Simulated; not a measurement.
# Charge state −1 of Th_Si in ThSiO4 (I4_1/amd)

How does the lattice of ThSiO4 (I4_1/amd) respond to Th_Si at charge −1, and which states lie at the filling edge? The model is a cell of 48 host atoms with 1 Si taken out and 1 Th put in.

Main program and level: unnamed code; plane-wave PAW DFT, PBEsol; relaxation and single points of a defect supercell at fixed charge in a uniform background.

## Step 1: Set-up

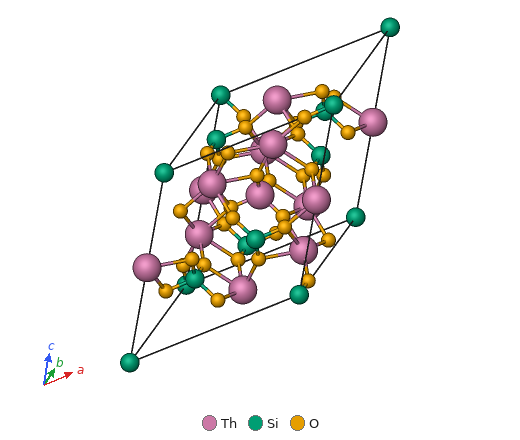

Start, viewed slightly off an axis; thorium pink, silicon teal, oxygen orange. Bonds to atoms that aren't drawn are left out. Some periodic images of atoms are drawn too.

The cell holds 48 atoms: 9 Th, 7 Si and 32 O. Cell: a = 9.515 Å, b = 9.515 Å, c = 10.083 Å, α = 58.0°, β = 58.0°, γ = 64.0°. It derives from ThSiO4 (space group I4_1/amd). Nearest the centre at fractional (0.500, 0.500, 0.500): Th11 at 0.00 Å, O18 at 1.64 Å, O31 at 1.64 Å, O34 at 1.64 Å, O47 at 1.64 Å, Th4 at 3.15 Å, Th2 at 3.15 Å, O38 at 3.49 Å. The cell carries charge −1.

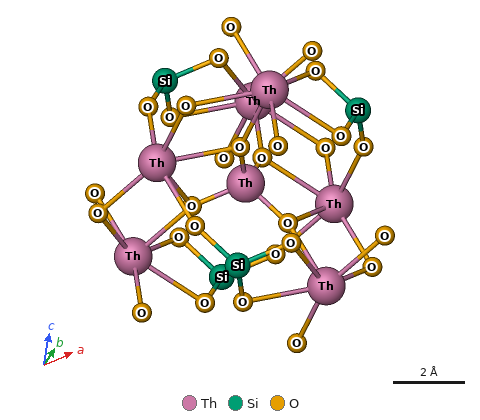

The atoms within 5 Å of the centre.

The host's dielectric constants go in as inputs: (3.70, 3.70, 3.93) for the electrons alone, (13.47, 13.47, 11.97) with the ions, from a response run on this crystal (DFPT, PBEsol) at that run's own cell.

The cell's shortest repeat is 9.5 Å.

The run is spin-polarised, with the moment locked to 1 μB.

## Step 2: Relaxing the atoms, PBEsol

Each atom starts 0.08 Å or so off its site in a random direction: a symmetric start keeps its symmetry, and would miss off-centre moves and Jahn–Teller distortions. Forces are taken at the zone centre alone. The cell holds 1 electron more than the neutral one, with a uniform background that keeps it neutral on the whole. The electron count is odd, so at least one spin is unpaired; this run locks the moment at 1 μB.

The input, qm1_M1.relax/input.yaml:

```yaml
crystal:
  lattice:
    - [0.0, 7.12975487, 6.30160584]
    - [7.12975487, 0.0, 6.30160584]
    - [7.12975487, 7.12975487, 0.0]
  atoms:
    - { symbol: Th, position: [0.0, 0.0, 0.5] }
    - { symbol: Th, position: [0.25, 0.25, 0.75] }
    - { symbol: Th, position: [0.5, 0.5, 0.0] }
    - { symbol: Th, position: [0.75, 0.75, 0.25] }
    - { symbol: Th, position: [0.125, 0.625, 0.375] }
    - { symbol: Th, position: [0.375, 0.875, 0.625] }
    - { symbol: Th, position: [0.625, 0.125, 0.875] }
    - { symbol: Th, position: [0.875, 0.375, 0.125] }
    - { symbol: Si, position: [0.0, 0.0, 0.0] }
    - { symbol: Si, position: [0.25, 0.25, 0.25] }
    - { symbol: Th, position: [0.5, 0.5, 0.5] }
    - { symbol: Si, position: [0.75, 0.75, 0.75] }
    - { symbol: Si, position: [0.125, 0.625, 0.875] }
    - { symbol: Si, position: [0.375, 0.875, 0.125] }
    - { symbol: Si, position: [0.625, 0.125, 0.375] }
    - { symbol: Si, position: [0.875, 0.375, 0.625] }
    - { symbol: O, position: [0.24484005, 0.42207044, 0.25515995] }
    - { symbol: O, position: [0.49484005, 0.67207044, 0.50515995] }
    - { symbol: O, position: [0.74484005, 0.92207044, 0.75515995] }
    - { symbol: O, position: [0.99484005, 0.17207044, 0.00515995] }
    - { symbol: O, position: [0.11984005, 0.79707044, 0.70292956] }
    - { symbol: O, position: [0.36984005, 0.04707044, 0.95292956] }
    - { symbol: O, position: [0.61984005, 0.29707044, 0.20292956] }
    - { symbol: O, position: [0.86984005, 0.54707044, 0.45292956] }
    - { symbol: O, position: [0.04707044, 0.36984005, 0.63015995] }
    - { symbol: O, position: [0.29707044, 0.61984005, 0.88015995] }
    - { symbol: O, position: [0.54707044, 0.86984005, 0.13015995] }
    - { symbol: O, position: [0.79707044, 0.11984005, 0.38015995] }
    - { symbol: O, position: [0.17207044, 0.99484005, 0.82792956] }
    - { symbol: O, position: [0.42207044, 0.24484005, 0.07792956] }
    - { symbol: O, position: [0.67207044, 0.49484005, 0.32792956] }
    - { symbol: O, position: [0.92207044, 0.74484005, 0.57792956] }
    - { symbol: O, position: [0.07792956, 0.25515995, 0.24484005] }
    - { symbol: O, position: [0.32792956, 0.50515995, 0.49484005] }
    - { symbol: O, position: [0.57792956, 0.75515995, 0.74484005] }
    - { symbol: O, position: [0.82792956, 0.00515995, 0.99484005] }
    - { symbol: O, position: [0.20292956, 0.88015995, 0.29707044] }
    - { symbol: O, position: [0.45292956, 0.13015995, 0.54707044] }
    - { symbol: O, position: [0.70292956, 0.38015995, 0.79707044] }
    - { symbol: O, position: [0.95292956, 0.63015995, 0.04707044] }
    - { symbol: O, position: [0.13015995, 0.45292956, 0.86984005] }
    - { symbol: O, position: [0.38015995, 0.70292956, 0.11984005] }
    - { symbol: O, position: [0.63015995, 0.95292956, 0.36984005] }
    - { symbol: O, position: [0.88015995, 0.20292956, 0.61984005] }
    - { symbol: O, position: [0.00515995, 0.82792956, 0.17207044] }
    - { symbol: O, position: [0.25515995, 0.07792956, 0.42207044] }
    - { symbol: O, position: [0.50515995, 0.32792956, 0.67207044] }
    - { symbol: O, position: [0.75515995, 0.57792956, 0.92207044] }
  host:
    repeats: [1, 1, 1]
    atoms:
      - { symbol: Th, position: [0.0, 0.0, 0.5] }
      - { symbol: Th, position: [0.25, 0.25, 0.75] }
      # ... 46 more atoms of the perfect host
total_charge: -1
basis:
  ecutwfc: 420
  xc_grid: 2
hamiltonian:
  xc: pbesol
kpoints:
  mp_grid: { grid: [1, 1, 1] }
magnetization:
  spin_polarized: true
  initial_magnetization: 1
  spin_locking: { lock_magnetization: hard }
scf:
  occupations: { method: fixed }
  max_iter: 80
output:
  forces: true
  charged_corrections:
    epsilon: [3.7, 3.7, 3.93]
    static_epsilon: [13.47, 13.47, 11.97]
    defect_position: [0.5, 0.5, 0.5]
relax:
  f_tol: 0.02
  max_steps: 80
  random_displacement: { amplitude: 0.08, seed: 6491 }
checkpoint:
  write: "../qm1_M1.relax.run"
  compress: false
  write_wavefunctions: true
  write_every: 100000
```

The run is started by

```sh
dft run input.yaml --threads 4 --pin off --max-ram 7536MiB --backend cpu --events-out ev --progress --plain --runs-dir out
```

Numbers of over 12 decimals in the logs are rounded to 6 here.

Log:

```text
[... repeated set-up lines and file paths are left out, and long positions are rounded to six places ...]
Engine: dft, aarch64-unknown-linux-gnu
Pseudopotentials: kind: paw
Pseudopotential: Th, paw, valence charge 12, recommended cutoff 420 eV (normal), Th.paw
Pseudopotential: Si, paw, valence charge 4, recommended cutoff 420 eV (normal), Si.paw
Pseudopotential: O, paw, valence charge 6, recommended cutoff 420 eV (normal), O.paw
Functional definition: PBEsol
  exchange = pbesol_x
  correlation = pbesol_c
Crystal: 48 atoms, lattice volume = 640.664 Å³
Basis set: ecut = 420 eV, 12505 PW (Γ), exchange–correlation on 128×128×144 points (8 copies of the dense FFT grid, shifted against one another)
Bands: 213, of which v1, the nominal top of the filled ones, is band 165 counted from 1 (164 counted from 0)
Symmetry: 1 space group operations
k-points: 1
Non-local potential: Th, projectors of the file, l = 0: 3, l = 1: 2, l = 2: 2, l = 3: 3
Non-local potential: Si, projectors of the file, l = 0: 2, l = 1: 2, l = 2: 2
Non-local potential: O, projectors of the file, l = 0: 2, l = 1: 2, l = 2: 1
PAW form: soft (Blöchl's): semilocal exchange-correlation on the pseudo side does not see the compensation charge
PAW frozen core: Th, regenerated for the run's functional, and the local potential with it (the file was generated under x = pbe(κ = 0.804, μ = 0.219515), c = pbe(β = 0.066725))
PAW frozen core: Si, regenerated for the run's functional, and the local potential with it (the file was generated under x = pbe(κ = 0.804, μ = 0.219515), c = pbe(β = 0.066725))
PAW frozen core: O, regenerated for the run's functional, and the local potential with it (the file was generated under x = pbe(κ = 0.804, μ = 0.219515), c = pbe(β = 0.066725))
PAW one-centre angular grid: Th, 590 points (default); XC on 64 Gauss nodes
PAW one-centre angular grid: Si, 110 points (default); XC on 64 Gauss nodes
PAW one-centre angular grid: O, 110 points (default); XC on 64 Gauss nodes
Initial density: superposition of atomic densities (chi_scale 0.1, normalization cell, long waves kept (reshape's long-wave potential 0.22 eV rms))
Starting moments: Σ|m| = 1 μB on 48 of 48 sites
Initial wavefunctions: pseudopotential atomic-orbital guess
Functional: x = pbesol(κ = 0.804, μ = 0.123457), c = pbesol(β = 0.046)
SCF iter   1: F=—  HF=-139869.281407 eV  |F-HF|=—  |Δ(HF+E_count)|=         —  Δρ=4.48e-2 (↑4.48e-2 ↓4.14e-2)  dr2=1.05e2  dr2_m=1.58e-1  M=1.000 μB ∫|m|=1.061 μB  β_m=0.30  ethr=3.10e-3  ⟨swp⟩=5.0  Hψ=1670  notcnv=0  defer=84
preconditioner: auto → Resta (q_TF=auto, 2.441 Å⁻¹)  ε∞=5.7  [insulator: Δε(μ)=0.140 eV  Ē_g=11.815 eV  n_scr=160 (ndim 8)  ℏωp=25.6 eV  f_vac=0.000  ε∞_Penn≈5.7]
spin=Collinear: Resta preconditioning applied to the charge; magnetization (m = ρ↑ − ρ↓) channel mixes plain (no charge-response kernel on spin).
SCF iter   2: F=—  HF=-139852.841456 eV  |F-HF|=—  |Δ(HF+E_count)|=    1.64e1  Δρ=2.74e-2 (↑2.74e-2 ↓2.72e-2)  dr2=3.89e1  dr2_m=6.77e-2  M=1.000 μB ∫|m|=1.052 μB  β_m=0.50  ethr=3.10e-3  ⟨swp⟩=4.5  Hψ=804  notcnv=0  defer=92
SCF iter   3: F=—  HF=-139843.101058 eV  |F-HF|=—  |Δ(HF+E_count)|=    9.74e0  Δρ=1.16e-2 (↑1.16e-2 ↓1.06e-2)  dr2=4.07e0  dr2_m=1.89e-2  M=1.000 μB ∫|m|=1.086 μB  β_m=0.56  ethr=3.10e-3  ⟨swp⟩=7.5  Hψ=855  notcnv=0  defer=84
SCF iter   4: F=—  HF=-139842.321520 eV  |F-HF|=—  |Δ(HF+E_count)|=   7.80e-1  Δρ=4.95e-3 (↑4.95e-3 ↓4.31e-3)  dr2=8.85e-1  dr2_m=1.05e-2  M=1.000 μB ∫|m|=1.104 μB  β_m=0.58  ethr=1.24e-3  ⟨swp⟩=7.0  Hψ=802  notcnv=0  defer=92
SCF iter   5: F=—  HF=-139842.238475 eV  |F-HF|=—  |Δ(HF+E_count)|=   8.30e-2  Δρ=2.59e-3 (↑2.59e-3 ↓2.12e-3)  dr2=1.84e-1  dr2_m=3.46e-3  M=1.000 μB ∫|m|=1.126 μB  β_m=0.68  ethr=2.69e-4  ⟨swp⟩=5.5  Hψ=682  notcnv=0  defer=92
SCF iter   6: F=—  HF=-139842.255176 eV  |F-HF|=—  |Δ(HF+E_count)|=   1.67e-2  Δρ=1.71e-3 (↑1.71e-3 ↓8.25e-4)  dr2=8.52e-2  dr2_m=2.75e-3  M=1.000 μB ∫|m|=1.121 μB  β_m=0.62  ethr=5.60e-5  ⟨swp⟩=6.0  Hψ=627  notcnv=0  defer=92
SCF iter   7: F=—  HF=-139842.256152 eV  |F-HF|=—  |Δ(HF+E_count)|=   9.76e-4  Δρ=5.23e-4 (↑5.23e-4 ↓4.80e-4)  dr2=7.29e-3  dr2_m=5.28e-5  M=1.000 μB ∫|m|=1.122 μB  β_m=0.73  ethr=2.59e-5  ⟨swp⟩=5.5  Hψ=582  notcnv=0  defer=93
SCF iter   8: F=—  HF=-139842.260491 eV  |F-HF|=—  |Δ(HF+E_count)|=   4.34e-3  Δρ=2.82e-4 (↑2.82e-4 ↓2.77e-4)  dr2=2.40e-3  dr2_m=1.26e-5  M=1.000 μB ∫|m|=1.122 μB  β_m=0.71  ethr=2.22e-6  ⟨swp⟩=3.5  Hψ=716  notcnv=0  defer=93
SCF iter   9: F=—  HF=-139842.260678 eV  |F-HF|=—  |Δ(HF+E_count)|=   1.87e-4  Δρ=7.85e-5 (↑7.85e-5 ↓7.65e-5)  dr2=2.15e-4  dr2_m=1.19e-6  M=1.000 μB ∫|m|=1.121 μB  β_m=0.74  ethr=7.28e-7  ⟨swp⟩=3.0  Hψ=698  notcnv=0  defer=93
SCF iter  10: F=—  HF=-139842.260721 eV  |F-HF|=—  |Δ(HF+E_count)|=   4.31e-5  Δρ=3.09e-5 (↑3.09e-5 ↓3.06e-5)  dr2=2.35e-5  dr2_m=1.27e-7  M=1.000 μB ∫|m|=1.120 μB  β_m=0.80  ethr=6.52e-8  ⟨swp⟩=3.0  Hψ=660  notcnv=0  defer=93
SCF iter  11: F=—  HF=-139842.260734 eV  |F-HF|=—  |Δ(HF+E_count)|=   1.25e-5  Δρ=1.61e-5 (↑1.61e-5 ↓1.48e-5)  dr2=6.29e-6  dr2_m=6.34e-8  M=1.000 μB ∫|m|=1.120 μB  β_m=0.78  ethr=3.04e-9  ⟨swp⟩=7.0  Hψ=1260  notcnv=0
SCF iter  12: F=-139842.260735 eV  HF=-139842.260736 eV  |F-HF|=1.05e-7  |Δ(HF+E_count)|=   1.87e-6  Δρ=5.22e-6 (↑5.22e-6 ↓4.52e-6)  dr2=7.23e-7  dr2_m=7.56e-9  M=1.000 μB ∫|m|=1.120 μB  ethr=1.91e-9  ⟨swp⟩=4.5  Hψ=1029  notcnv=0
SCF 1 converged in 12 iterations: F = -139842.260735 eV  dr2 = 7.23e-7
  greatest PAW one-centre occupation: 0.980 electrons in one spin orbital (limit 2), on the Th atom at site 0 (counted from 0), in its partial waves of l = 0
relax step   1: F+E_penalty+E_count = -139842.26073545 eV  Δ(F+E_penalty+E_count) = +0.000e0 eV  max|allowed force component| = 2.650e1 eV/Å  Δτ_max = 0.0000 Å  (12 SCF iters, dr2 threshold 1.00e-5 eV, accepted)
[... the SCF cycles and remarks between the steps are left out from here to the last step ...]
relax step   2: F+E_penalty+E_count = -139859.53580123 eV  Δ(F+E_penalty+E_count) = -1.728e1 eV  max|allowed force component| = 1.178e1 eV/Å  Δτ_max = 0.1948 Å  (8 SCF iters, dr2 threshold 1.00e-4 eV, accepted)
relax step   3: F+E_penalty+E_count = -139867.89229885 eV  Δ(F+E_penalty+E_count) = -8.356e0 eV  max|allowed force component| = 3.387e0 eV/Å  Δτ_max = 0.1907 Å  (7 SCF iters, dr2 threshold 1.00e-4 eV, accepted)
relax step   4: F+E_penalty+E_count = -139869.99465239 eV  Δ(F+E_penalty+E_count) = -2.102e0 eV  max|allowed force component| = 7.740e-1 eV/Å  Δτ_max = 0.1965 Å  (8 SCF iters, dr2 threshold 1.00e-4 eV, accepted)
relax step   5: F+E_penalty+E_count = -139870.33660241 eV  Δ(F+E_penalty+E_count) = -3.420e-1 eV  max|allowed force component| = 4.872e-1 eV/Å  Δτ_max = 0.2000 Å  (6 SCF iters, dr2 threshold 3.74e-5 eV, accepted)
relax step   6: F+E_penalty+E_count = -139870.39068461 eV  Δ(F+E_penalty+E_count) = -5.408e-2 eV  max|allowed force component| = 1.139e-1 eV/Å  Δτ_max = 0.0301 Å  (6 SCF iters, dr2 threshold 1.48e-5 eV, accepted)
relax step   7: F+E_penalty+E_count = -139870.39323138 eV  Δ(F+E_penalty+E_count) = -2.547e-3 eV  max|allowed force component| = 4.220e-2 eV/Å  Δτ_max = 0.0200 Å  (6 SCF iters, dr2 threshold 8.11e-7 eV, accepted)
SCF iter   1: F=—  HF=-139870.392335 eV  |F-HF|=—  |Δ(HF+E_count)|=         —  Δρ=9.91e-5 (↑9.87e-5 ↓9.91e-5)  dr2=1.39e-4  dr2_m=6.77e-7  M=1.000 μB ∫|m|=1.092 μB  β_m=0.30  ethr=4.65e-7  ⟨swp⟩=4.5  Hψ=858  notcnv=0  defer=93
SCF iter   2: F=—  HF=-139870.392310 eV  |F-HF|=—  |Δ(HF+E_count)|=   2.45e-5  Δρ=7.01e-5 (↑6.97e-5 ↓7.01e-5)  dr2=7.04e-5  dr2_m=4.14e-7  M=1.000 μB ∫|m|=1.092 μB  β_m=0.64  ethr=4.23e-8  ⟨swp⟩=1.5  Hψ=443  notcnv=0  defer=84
SCF iter   3: F=—  HF=-139870.393381 eV  |F-HF|=—  |Δ(HF+E_count)|=   1.07e-3  Δρ=2.08e-5 (↑2.06e-5 ↓2.08e-5)  dr2=8.25e-6  dr2_m=7.96e-9  M=1.000 μB ∫|m|=1.092 μB  β_m=0.58  ethr=2.14e-8  ⟨swp⟩=2.0  Hψ=591  notcnv=0  defer=82
SCF iter   4: F=—  HF=-139870.393379 eV  |F-HF|=—  |Δ(HF+E_count)|=   1.44e-6  Δρ=4.64e-6 (↑4.64e-6 ↓4.64e-6)  dr2=4.16e-7  dr2_m=1.86e-9  M=1.000 μB ∫|m|=1.092 μB  β_m=0.75  ethr=2.51e-9  ⟨swp⟩=2.5  Hψ=658  notcnv=0  defer=82
SCF iter   5: F=-139870.393380 eV  HF=-139870.393380 eV  |F-HF|=7.77e-9  |Δ(HF+E_count)|=   1.07e-7  Δρ=1.63e-6 (↑1.60e-6 ↓1.63e-6)  dr2=6.57e-8  dr2_m=1.13e-10  M=1.000 μB ∫|m|=1.092 μB  ethr=3.04e-11  ⟨swp⟩=4.5  Hψ=1114  notcnv=0
SCF 8 converged in 5 iterations: F = -139870.393380 eV  dr2 = 6.57e-8
relax step   8: F+E_penalty+E_count = -139870.39337957 eV  Δ(F+E_penalty+E_count) = -1.482e-4 eV  max|allowed force component| = 3.884e-3 eV/Å  Δτ_max = 0.0039 Å  (5 SCF iters, accepted)
NSCF: frozen V_eff on 1 k-points
the band table was solved once a step of the walk had ended and its energy, with any forces and stress, was formed, with the checks that follow a solve (2167 applications of the Hamiltonian). They found nothing against the state; [...]
SCF converged after 5 iterations
Magnetization: 1.0000 μB (165.0000 up, 164.0000 down)
Absolute magnetization: 1.0931 μB (∫|ρ↑−ρ↓|, with the PAW one-centre terms)
Spin contamination: 0.0013 ħ² per cell (⟨S²⟩ above its minimum at these occupations)
Per-site moments (μB) at R_I (Å): [(0.00470222, 0.963716), (0.011351, 0.943339), (0.00469766, 0.963747), [... 45 left out ...]
Free energy (F): -139870.393380 eV
Harris-Foulkes:  -139870.393380 eV  (|F-HF|=7.77e-9)
Internal energy: -139870.393380 eV  (E = F + TS)
E sigma→0 (E₀):  -139870.393380 eV
Fermi energy:    12.855497 (↑ 12.855497, ↓ 8.462994) eV
--- Per-component energies (eV) ---
  E_band       = -248.689333
  E_kinetic    = 8083.561782
  E_local      = -15741.483079  (includes V_loc(G=0)·N_el)
  E_nonlocal   = 3159.811623
  E_hartree    = 5423.604522
  E_xc         = -6247.158702
  E_vxc        = -4994.595383  (∫ρ·V_xc dr)
  E_paw        = -115245.287169  (= ΣΔE_a)
  E_vpaw       = -1603.268413  (= ΣTr[D̂ρ^β])
  E_aug_tail   = 0.079432  (compensation charges beyond the density's cutoff)
  E_ewald      = -19306.107884
  E_core_change = 2.586095  (= ΣΔE_core)
  E_smearing   = -0.000000  (= −TS)
  E_closure    = 0.000000  (closes the sum)
  E_deformation_potential = -18.349457  (in the stress; not in F)
  Σ components = -139870.393380   (vs F -139870.393380, Δ=0.00e0)
--- Forces (eV/Å), atoms counted from 1 ---
  atom   1  Th     0.00088244    -0.00061092     0.00098383
  atom   2  Th    -0.00002431    -0.00076961     0.00348897
  [... 1 atom left out ...]
  atom   4  Th     0.00066988     0.00037192    -0.00388412
  [... 6 atoms left out ...]
  atom  11  Th     0.00073549     0.00063888     0.00000439
  [... 6 atoms left out ...]
  atom  18  O     -0.00103795    -0.00077998    -0.00103205
  [... 8 atoms left out ...]
  atom  27  O     -0.00031325     0.00093141     0.00088773
  [... 3 atoms left out ...]
  atom  31  O      0.00044371     0.00050961    -0.00072962
  [... 2 atoms left out ...]
  atom  34  O     -0.00073417     0.00096458     0.00150929
  [... 3 atoms left out ...]
  atom  38  O      0.00044781     0.00032536     0.00068800
  [... 2 atoms left out ...]
  atom  41  O     -0.00004446     0.00005608    -0.00038402
  [... 5 atoms left out ...]
  atom  47  O      0.00036450    -0.00082358     0.00164973
  [... 1 atom left out ...]
  max |Σ_I F_I| component: 8.56e-5 eV/Å
--- Charged-cell corrections in eV (Makov–Payne, q = -1.000 e, ε = [13.470, 13.470, 11.970]) ---
  F (periodic)     = -139870.393380  (uncorrected; the corrections below are reported, never added to it)
  E_corr1          = +0.186262  (monopole, q²α_M/2ε̄L, of the cell on which ε is isotropic)
  F Makov-Payne    = -139870.207118  (F + E_corr1; no measured alignment; for a localised charge, not one spread in a band: unchecked)
  no potential alignment in this run, which stands beside a crystal: run the host's input off dft write-host-input, and read the two finished runs by dft place-levels (neither reads a slab, a wire or a sheet, whose cell leaves a vacuum)
--- Band table (eV) ---
  k-point 0 ↑: bands = ["-28.0971", "-28.0934", "-27.9326", "-27.8922", [... 205 left out ...] "14.5583", "14.5780", "14.6078", "14.6282"]
  k-point 0 ↓: bands = ["-28.0912", "-28.0876", "-27.9224", "-27.8846", [... 205 left out ...] "14.6001", "14.6148", "14.6198", "14.6357"]
--- Relaxed structure (8 steps of the walk, 8 accepted, 0 SCFs on fresh bases) ---
  F+E_penalty+E_count = -139870.39337957 eV   max|allowed force component| = 3.884e-3 eV/Å
  atoms:
    - { symbol: Th, position: [0.000774, -0.000970, 0.500072] }
    - { symbol: Th, position: [0.233840, 0.232148, 0.766925] }
    [... 1 atom left out ...]
    - { symbol: Th, position: [0.767744, 0.766054, 0.233016] }
    [... 6 atoms left out ...]
    - { symbol: Th, position: [0.500808, 0.499084, 0.499964] }
    [... 6 atoms left out ...]
    - { symbol: O, position: [0.526507, 0.723375, 0.475494] }
    [... 8 atoms left out ...]
    - { symbol: O, position: [0.545657, 0.859445, 0.140290] }
    [... 3 atoms left out ...]
    - { symbol: O, position: [0.725027, 0.524874, 0.274387] }
    [... 2 atoms left out ...]
    - { symbol: O, position: [0.275439, 0.474447, 0.525528] }
    [... 3 atoms left out ...]
    - { symbol: O, position: [0.455382, 0.139302, 0.544966] }
    [... 2 atoms left out ...]
    - { symbol: O, position: [0.141038, 0.453657, 0.860219] }
    [... 5 atoms left out ...]
    - { symbol: O, position: [0.476150, 0.273739, 0.724429] }
    [... 1 atom left out ...]
```

Elapsed: 72 s, on 4 threads of Arm Neoverse V1, shared host; peak memory 1.2 GiB.

(Continued in part 2 of 2.)

[Logs are printed without paths, hosts, clocks, repeated set-up lines and the standing remarks that a program may print on its own settings, such as how far it seeks lower states.]

[Hosts, paths, dates, database ids (printed as entryN), source tags and the programs' standing remarks are cut or masked in the printed files.]

[A defect's name tells the site on which it was built; relaxed atoms can leave that site.]

[For some hosts the program warned that the k-mesh of the response run may be too coarse for force constants and the static dielectric constant; such warnings are not shown here.]
